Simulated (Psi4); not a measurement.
# H2S (hydrogen sulfide) at wB97M-V/cc-pVTZ (density fitting with cc-pvdz-jkfit, sweep point 2)

Aim: the vertical ionisation energy of H2S (hydrogen sulfide) at wB97M-V/cc-pVTZ (density fitting with cc-pvdz-jkfit, sweep point 2), from 2 runs. 

The calculation is run with Psi4 1.11.

2 further runs of the same task are left out: 2 set aside as unsound or not needed.

**Experimental background.**

For the gas, Raman spectroscopy puts the symmetric stretch ν₁ at 2602 cm⁻¹ at room temperature, in a natural fluid inclusion that also holds CH₄, CO₂ and N₂ [3]. Infrared absorption of H₂S diluted in SF₆ has its characteristic peak at 2625 cm⁻¹ [2]. The first is assigned to ν₁ but lies roughly 10 cm⁻¹ below the value of the isolated molecule, as expected for a dense gas mixture. The second is a maximum within the rotational structure, not a band origin, and does not separate the symmetric from the antisymmetric stretch.

In ice at 10 K, H₂S formed from SO₂ and H atoms absorbs at 2559 cm⁻¹ [1]. A small band at 1860 cm⁻¹ in the deuterium experiment is assigned to the D–S stretch of solid D₂S [1]. Both belong to molecules with neighbours, which lower the stretching frequency, so the gas values suit a free-molecule calculation better. Harmonic S–H frequencies should be expected roughly 4% above the measured fundamentals.

Photofragment excitation of jet-cooled H₂S in argon gives a single rovibronic line, 0₀₀–1₁₀ (upper–lower), at 71877.7 cm⁻¹, and a feature dominated by 1₁₀–0₀₀ at 71916.5 cm⁻¹ [4]. The rotationless band origin lies between them. These lines test energy differences between specific levels, not a vertical excitation energy.

Sources

[1] "Chemical pathways of SO2 with hydrogen atoms on interstellar ice analogues" (2024, arXiv:2411.09129)
[2] "Electrochemical and Infrared Absorption Spectroscopy Detection of SF6 Decomposition Products" (2017, doi:10.3390/s17112627)
[3] "Phase transitions in natural C-O-H-N-S fluid inclusions - implications for gas mixtures and the behavior of solid H2S at low temperatures" (2021, doi:10.1038/s41467-021-27269-6)
[4] "Rotational and nuclear-spin level dependent photodissociation dynamics of H2S" (2021, doi:10.1038/s41467-021-24782-6)

This is context; the session makes no direct comparison.

## (1) The system as given

H2S has 3 atoms, charge 0, and is taken as a singlet. SMILES: `S`. The coordinates come from a PBE0-D4/def2-TZVP relaxation.

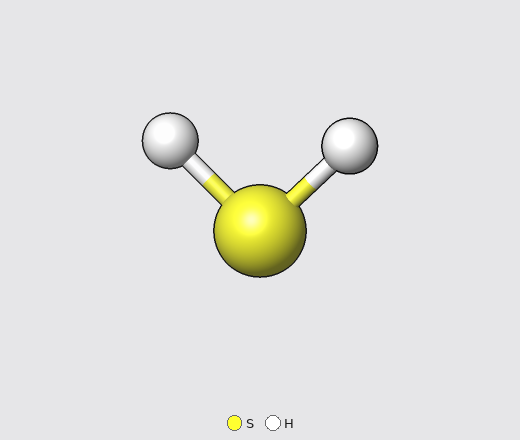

Viewed from a chosen angle; sulfur yellow, hydrogen white.

## (2) A single-point energy at wB97M-V/cc-pVTZ (density fitting with cc-pvdz-jkfit, sweep point 2)

calc.inp reads:

```
memory 1600 MB

molecule {
  0 1
  S      0.93635929    -0.53025715     0.46090420
  H      0.18500419     1.88537975     0.30689152
  H     -1.12136348    -1.35512260    -0.76779572
  units au
  symmetry c1
}

set basis cc-pVTZ
set puream true
set scf_type df
set dft_radial_points 99
set dft_spherical_points 590
set df_basis_scf cc-pvdz-jkfit

result = energy('wb97m-v')
print_variables()
```

Started as:

```bash
$ psi4 -i calc.inp -o calc.out -n 1
```

calc.out:

```text
[...]
  Running in c1 symmetry.
[...]
  Nuclear repulsion =   12.899079527231992
[...]
  Multiplicity = 1
[...]
  Nalpha       = 9
  Nbeta        = 9
[...]
    Number of basis functions: 62
[...]
   @DF-RKS iter   1:  -399.33992357871284   -2.04355e-01   4.46488e-03 ADIIS/DIIS
[...]
   @DF-RKS iter   7:  -399.37859068782808   -4.93077e-09   1.57287e-07 DIIS
[...]
    Orbital Energies [Eh]
    ---------------------
    Doubly Occupied:
       1A    -89.206585     2A     -8.123012     3A     -6.033100
       4A     -6.030270     5A     -6.024643     6A     -0.860195
       7A     -0.539946     8A     -0.463350     9A     -0.358117
[...]
  @DF-RKS Final Energy:  -399.37859068782808
   => Energetics <=
    Nuclear Repulsion Energy =             12.8990795272319918
    One-Electron Energy =                -576.6932887072314315
    Two-Electron Energy =                 184.4984659537076368
    DFT Exchange-Correlation Energy =     -20.1585907465381879
    Empirical Dispersion Energy =           0.0000000000000000
    VV10 Nonlocal Energy =                  0.0757432850019809
    Total Energy =                       -399.3785906878280798
[...]
 Multipole Moments:
 ------------------------------------------------------------------------------------
     Multipole            Electronic (a.u.)      Nuclear  (a.u.)        Total (a.u.)
 ------------------------------------------------------------------------------------
 L = 1.  Multiply by 2.5417464519 to convert [e a0] to [Debye]
 Dipole X            :          1.0811440           -1.4581145           -0.3769705
 Dipole Y            :         -0.5523986            0.7450325            0.1926339
 Dipole Z            :         -0.0000000            0.0000000           -0.0000000
 Magnitude           :                                                    0.4233374
[...]
```

Wall time 20 s (1 thread of AMD EPYC 7B13 (Zen 3), shared host); peak memory 1 GiB.

## (3) The doublet cation

h2s.dat reads:

```
memory 1600 MB

molecule molecule1 {
  1 2
  S      0.93635929    -0.53025715     0.46090420
  H      0.18500419     1.88537975     0.30689152
  H     -1.12136348    -1.35512260    -0.76779572
  units bohr
  symmetry c1
}

set {
  reference uks
  puream true
  scf_type df
  dft_radial_points 99
  dft_spherical_points 590
  df_basis_scf cc-pvdz-jkfit
  maxiter 150
}

result = energy("wb97m-v/cc-pVTZ")
print_variables()
```

Started as:

```bash
$ psi4 -n 1 h2s.dat h2s.out
```

h2s.out:

```text
[...]
  Running in c1 symmetry.
[...]
  Nuclear repulsion =   12.899079527231992
[...]
  Multiplicity = 2
[...]
  Nalpha       = 9
  Nbeta        = 8
[...]
    Number of basis functions: 62
[...]
   @DF-UKS iter   1:  -398.97432534441612    1.61243e-01   2.78007e-03 ADIIS/DIIS
[...]
   @DF-UKS iter   8:  -398.99609600055595   -1.83434e-08   2.68567e-07 DIIS
[...]
   @S^2 Observed:                7.529183765E-01
[...]
    Orbital Energies [Eh]
    ---------------------
    Alpha Occupied:
       1A    -89.610200     2A     -8.519922     3A     -6.437262
       4A     -6.425592     5A     -6.422480     6A     -1.226905
       7A     -0.873852     8A     -0.804852     9A     -0.741076
    Alpha Virtual:
      10A     -0.189747    11A     -0.169013    12A      0.002956
      13A      0.011599    14A      0.066786    15A      0.076158
      16A      0.085962    17A      0.096950    18A      0.103735
      19A      0.189823    20A      0.253715    21A      0.399666
      22A      0.444685    23A      0.606641    24A      0.636164
      25A      0.670713    26A      0.706204    27A      0.971668
[...]
  @DF-UKS Final Energy:  -398.99609600055595
   => Energetics <=
    Nuclear Repulsion Energy =             12.8990795272319918
    One-Electron Energy =                -570.0128962702926856
    Two-Electron Energy =                 178.0567156552570509
    DFT Exchange-Correlation Energy =     -20.0117347672845689
    Empirical Dispersion Energy =           0.0000000000000000
    VV10 Nonlocal Energy =                  0.0727398545323252
    Total Energy =                       -398.9960960005559514
[...]
 Multipole Moments:
 ------------------------------------------------------------------------------------
     Multipole            Electronic (a.u.)      Nuclear  (a.u.)        Total (a.u.)
 ------------------------------------------------------------------------------------
 L = 1.  Multiply by 2.5417464519 to convert [e a0] to [Debye]
 Dipole X            :          0.8853457           -1.4581145           -0.5727688
 Dipole Y            :         -0.4523855            0.7450325            0.2926470
 Dipole Z            :         -0.0000000            0.0000000           -0.0000000
 Magnitude           :                                                    0.6432001
[...]
```

Run time: 26 s. Hardware: 1 thread of AMD EPYC 7B13 (Zen 3), shared host; peak memory 1 GiB.

## (4) Results

At wB97M-V/cc-pVTZ (density fitting with cc-pvdz-jkfit, sweep point 2):

```
                                          quantity          value
                         singlet H2S: total energy  -399.37859 Eh
                        singlet H2S: dipole moment         1.08 D
                          singlet H2S: HOMO energy       -9.74 eV
                          singlet H2S: LUMO energy        2.39 eV
                        singlet H2S: HOMO–LUMO gap       12.13 eV
                      doublet cation: total energy  -398.99610 Eh
doublet cation: HOMO energy (highest over α and β)      -20.17 eV
 doublet cation: LUMO energy (lowest over α and β)      -11.00 eV
                              doublet cation: ⟨S²⟩          0.753
vertical ionisation energy (to the doublet cation)      10.408 eV
```

In words: Removing an electron at fixed nuclei costs 10.41 eV (240 kcal/mol). −ε(HOMO) before ionisation, 9.74 eV, is 0.66 eV below this ionisation energy.
